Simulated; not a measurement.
**SiH3Br (singlet): one geometry, many settings at distance Br1–H2 along a hydrogen transfer = 1.747 Å**

Aim: run SiH3Br (singlet) at one geometry under a spread of methods and options, and see what each costs and gives.

Method: the settings change from run to run; program: unnamed code, Gaussian basis.

6 further runs of the same task are left out: 6 that didn't finish.

## Step 1: The geometry

The geometry derives from fragments relaxed apart (PBE0/def2-TZVP) and kept rigid, so it is no stationary point. A hydrogen atom is moved between rigid fragments. No spin-orbit coupling is included. The filled d shell of Br may be among the frozen orbitals whatever the setting's name suggests; the logs give the count.

5 atoms, charge 0, spin multiplicity 1.

Atoms are counted from 1 here; the program's logs count them from 0.

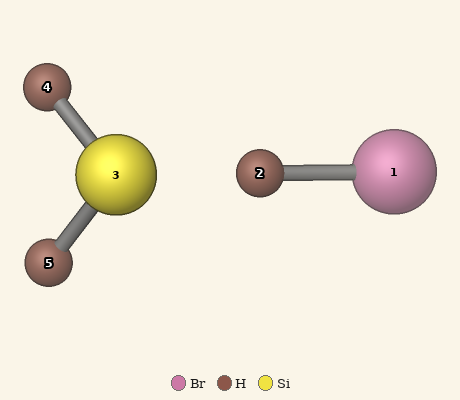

The geometry (bromine pink, hydrogen brown, silicon yellow); atoms are numbered from 1 in the order of the file.

## Step 2: MP2 on UHF/6-31G

in.yaml

```yaml
crystal:
  periodic: [false, false, false]
  atoms:
    - {symbol: Br, position_ang: [-1.009087, 0.015876, 0.000000]}
    - {symbol: H, position_ang: [0.737913, 0.015876, 0.000000]}
    - {symbol: Si, position_ang: [2.612913, 0.015876, 0.000000]}
    - {symbol: H, position_ang: [3.225093, -0.858408, 1.090012]}
    - {symbol: H, position_ang: [3.225093, -0.858408, -1.090012]}
basis:
  gaussian: {orbitals: 6-31G}
magnetization: {spin_polarized: true, initial_magnetization: 0}
correlation: {method: mp2, electrons: outside_noble_gas}
```

On the command line:

```bash
$ dft run in.yaml --threads 1 --pin off --events-out ev --progress --plain --max-ram 2393MiB
```

Output:

```text
Functional definition: HF
  name "HF"
  cite "Fock, Z. Phys. 61, 126 (1930) doi:10.1007/BF01340294"
  parent pbe
  exchange = exact_x
  correlation = 0
495 factors; integrals over basis functions are off by at most 6.9e-4 eV
mean field evaluation 1: about -77893.2700 eV, gradient 9.8e0 eV
mean field evaluation 2: about -77893.2719 eV, gradient 9.8e0 eV
mean field evaluation 4: about -77894.3664 eV, gradient 1.2e0 eV
mean field evaluation 8: about -77894.3976 eV, gradient 4.1e-3 eV
mean field evaluation 16: about -77894.7252 eV, gradient 1.5e-1 eV
mean field evaluation 32: about -77894.7264 eV, gradient 2.6e-2 eV
mean field evaluation 64: about -77894.7265 eV, gradient 2.9e-6 eV
mean field evaluation 96: about -77894.7253 eV, gradient 1.9e-1 eV
mean field -77894.72645257 eV, -2862.5783981900 hartree, gradient 2.2e-6 eV, S^2 0.690462; 9 other end points of the search recorded, 0 dependent functions left out
19 core orbitals not correlated: weight in the atoms' cores, before any rotation towards them, 1.000 or more for the frozen orbitals, at most 0.000 for the correlated occupied ones
reference -77894.72645257 eV, -2862.5783981900 hartree; 7, 7 occupied and 22, 22 virtual orbitals, 495 factors
second order -2.37793903 eV of doubles, -0.00000000 eV of singles
Total energy: -77897.10439160 eV, -2862.6657858375 hartree
```

It took 3.2 s on 1 thread of AMD EPYC 7R43, shared host.

From the report: ⟨S²⟩ of the determinant 0.690 (pure singlet: 0.00). The determinant is far from a pure spin state, so its energy mixes those of several spin states (harmless only where they are near-degenerate, as at dissociation).

## Step 3: MP2 on RHF/STO-3G

Changes to in.yaml since step 2:

```diff
@@ -9,4 +9,4 @@
 basis:
-  gaussian: {orbitals: 6-31G}
-magnetization: {spin_polarized: true, initial_magnetization: 0}
-correlation: {method: mp2, electrons: outside_noble_gas}
+  gaussian: {orbitals: STO-3G}
+magnetization: {spin_polarized: false}
+correlation: {method: mp2, electrons: valence}
```

The command is unchanged.

Output:

```text
Functional definition: HF
  name "HF"
  cite "Fock, Z. Phys. 61, 126 (1930) doi:10.1007/BF01340294"
  parent pbe
  exchange = exact_x
  correlation = 0
304 factors; integrals over basis functions are off by at most 1.9e-5 eV
mean field evaluation 1: about -77056.6490 eV, gradient 1.6e1 eV
mean field evaluation 2: about -77056.6643 eV, gradient 1.6e1 eV
mean field evaluation 4: about -77058.7800 eV, gradient 1.3e0 eV
mean field evaluation 8: about -77058.8087 eV, gradient 4.2e-2 eV
mean field -77058.80875901 eV, -2831.8589895569 hartree, gradient 3.0e-6 eV, S^2 0.000000; 0 other end points of the search recorded, 0 dependent functions left out; unrestricted orbitals would lower it
mean field evaluation 16: about -77059.0576 eV, gradient 5.5e-1 eV
14 core orbitals not correlated: weight in the atoms' cores, before any rotation towards them, 1.000 or more for the frozen orbitals, at most 0.000 for the correlated occupied ones
reference -77058.80875901 eV, -2831.8589895569 hartree; 12, 12 occupied and 4, 4 virtual orbitals, 304 factors
second order -1.57877901 eV of doubles, -0.00000000 eV of singles
Total energy: -77060.38753801 eV, -2831.9170086153 hartree
```

Wall time 0.18 s (1 thread of AMD EPYC 7R43, shared host).

## Step 4: CCSD/def2-SVP

Changes to in.yaml since step 3:

```diff
@@ -9,4 +9,8 @@
 basis:
-  gaussian: {orbitals: STO-3G}
+  gaussian: {orbitals: def2-SVP}
 magnetization: {spin_polarized: false}
-correlation: {method: mp2, electrons: valence}
+hamiltonian: {xc: {name: B3LYP}}
+correlation: {method: ccsd, electrons: outside_noble_gas}
+accuracy: high
+scf: {lower_state_search: off}
+output: {forces: true}
```

Launched as before.

Output, shortened:

```text
Functional definition: B3LYP
  name "B3LYP"
  cite "Stephens, Devlin, Chabalowski & Frisch, J. Phys. Chem. 98, 11623 (1994) doi:10.1021/j100096a001"
  cite "Becke, Phys. Rev. A 38, 3098 (1988) doi:10.1103/PhysRevA.38.3098"
  cite "Lee, Yang & Parr, Phys. Rev. B 37, 785 (1988) doi:10.1103/PhysRevB.37.785"
  cite "Vosko, Wilk & Nusair, Can. J. Phys. 58, 1200 (1980) doi:10.1139/p80-159"
[...]
1139 factors; integrals over basis functions are off by at most 4.7e-9 eV
[...]
mean field -77960.64104872 eV, -2865.0007149201 hartree, gradient 2.3e-8 eV, S^2 0.000000; 0 other end points of the search recorded, 0 dependent functions left out
19 core orbitals not correlated: weight in the atoms' cores, before any rotation towards them, 1.000 or more for the frozen orbitals, at most 0.000 for the correlated occupied ones
reference -77894.06756862 eV, -2862.5541846516 hartree; 7, 7 occupied and 39, 39 virtual orbitals, 1139 factors
second order -6.62958846 eV of doubles, -0.23043304 eV of singles
cycle   1  -7.42587264 eV  change   -5.7e-1 eV  update   7.7e-2
[...]
cycle  30  -7.74599504 eV  change  -3.8e-10 eV  update  9.9e-10
[...]
Total energy: -77901.81356366 eV, -2862.8388447189 hartree
Atom 0 at    -1.009087     0.015876     0.000000 Å, force     2.114267    -0.209539     0.000000 eV/Å
Atom 1 at     0.737913     0.015876     0.000000 Å, force    -1.921497     0.510311    -0.000000 eV/Å
Atom 2 at     2.612913     0.015876     0.000000 Å, force     0.128486    -1.082816    -0.000000 eV/Å
Atom 3 at     3.225093    -0.858408     1.090012 Å, force    -0.160628     0.391022     0.023404 eV/Å
Atom 4 at     3.225093    -0.858408    -1.090012 Å, force    -0.160628     0.391022    -0.023404 eV/Å
Dipole moment:     0.640983     0.054077     0.000000 e Å
Checks for a lower state left out: starts, cluster_reference, orbital_swaps, neighbouring_geometries, increment
```

Wall time 14 s (1 thread of AMD EPYC 7R43, shared host).

From the report: correlation -7.7460 eV; T1 0.014; largest double amplitude 0.17. The orbitals are Kohn-Sham ones, so correlation energy and T1 don't compare with those on Hartree-Fock orbitals.

## Step 5: CCSD on UHF/cc-pVDZ

Changes to in.yaml since step 4:

```diff
@@ -9,8 +9,4 @@
 basis:
-  gaussian: {orbitals: def2-SVP}
-magnetization: {spin_polarized: false}
-hamiltonian: {xc: {name: B3LYP}}
+  gaussian: {orbitals: cc-pVDZ}
+magnetization: {spin_polarized: true, initial_magnetization: 0}
 correlation: {method: ccsd, electrons: outside_noble_gas}
-accuracy: high
-scf: {lower_state_search: off}
-output: {forces: true}
```

Same command.

Output, shortened:

```text
Functional definition: HF
  name "HF"
  cite "Fock, Z. Phys. 61, 126 (1930) doi:10.1007/BF01340294"
  parent pbe
[...]
633 factors; integrals over basis functions are off by at most 1.4e-3 eV
[...]
mean field -77905.26789357 eV, -2862.9657890016 hartree, gradient 1.7e-6 eV, S^2 0.716716; 10 other end points of the search recorded, 0 dependent functions left out
determinant -77905.26789357 eV, -2862.9657890016 hartree, with singles and doubles -77912.11550511 eV, -2863.2174340841 hartree
determinant -77903.43160532 eV, -2862.8983066530 hartree, with singles and doubles -77910.78374386 eV, -2863.1684927609 hartree
determinant -77903.40158993 eV, -2862.8972036077 hartree, with singles and doubles -77910.00731688 eV, -2863.1399595958 hartree
determinant -77903.39394070 eV, -2862.8969225038 hartree, with singles and doubles -77909.99186863 eV, -2863.1393918830 hartree
determinant -77904.87346656 eV, -2862.9512940763 hartree, with singles and doubles -77912.23008425 eV, -2863.2216447900 hartree
19 core orbitals not correlated: weight in the atoms' cores, before any rotation towards them, 1.000 or more for the frozen orbitals, at most 0.000 for the correlated occupied ones
reference -77905.26789357 eV, -2862.9657890016 hartree; 7, 7 occupied and 34, 34 virtual orbitals, 633 factors
second order -5.64102643 eV of doubles, -0.00000000 eV of singles
cycle   1  -6.85135641 eV  change   -3.7e-3 eV  update   1.0e-2
[...]
cycle  12  -6.89996482 eV  change   -1.3e-5 eV  update   7.2e-6
Total energy: -77912.16785839 eV, -2863.2193580319 hartree
```

It took 14 s on 1 thread of AMD EPYC 7R43, shared host.

From the report: ⟨S²⟩ of the determinant 0.717 (pure singlet: 0.00); correlation -6.9000 eV; T1 0.061; largest double amplitude 0.14. The determinant is far from a pure spin state, so its energy mixes those of several spin states (harmless only where they are near-degenerate, as at dissociation).

## Step 6: All runs side by side

Where basis and cores are those of an earlier RCCSDT(Q)/cc-pVDZ run (-77912.5002 eV), and the state is the same kind, the miss against it is given.

| level | correlated | functions | energy (eV) | from RCCSDT(Q) (meV) | time |
| --- | --- | --- | --- | --- | --- |
| MP2 on UHF/6-31G | outside noble gas | 48 | -77897.1044 |  | 3.2 s |
| MP2 on RHF/STO-3G | valence | 30 | -77060.3875 |  | 0.18 s |
| CCSD/def2-SVP (on B3LYP orbitals) | outside noble gas | 65 | -77901.8136 |  | 14 s |
| CCSD on UHF/cc-pVDZ | outside noble gas | 60 | -77912.1679 | 332.4 | 14 s |

## Step 7: Outcome

| quantity | value |
| --- | --- |
| runs | 4 |
| quickest | MP2 on RHF/STO-3G, 0.18 s |
| slowest | CCSD on UHF/cc-pVDZ, 14 s |

**Reading.** Total energies in different bases, with other cores or another treatment of relativity can't be set against each other. CCSD on UHF/cc-pVDZ took 78 times as long as MP2 on RHF/STO-3G; the jobs differ in more than the method.
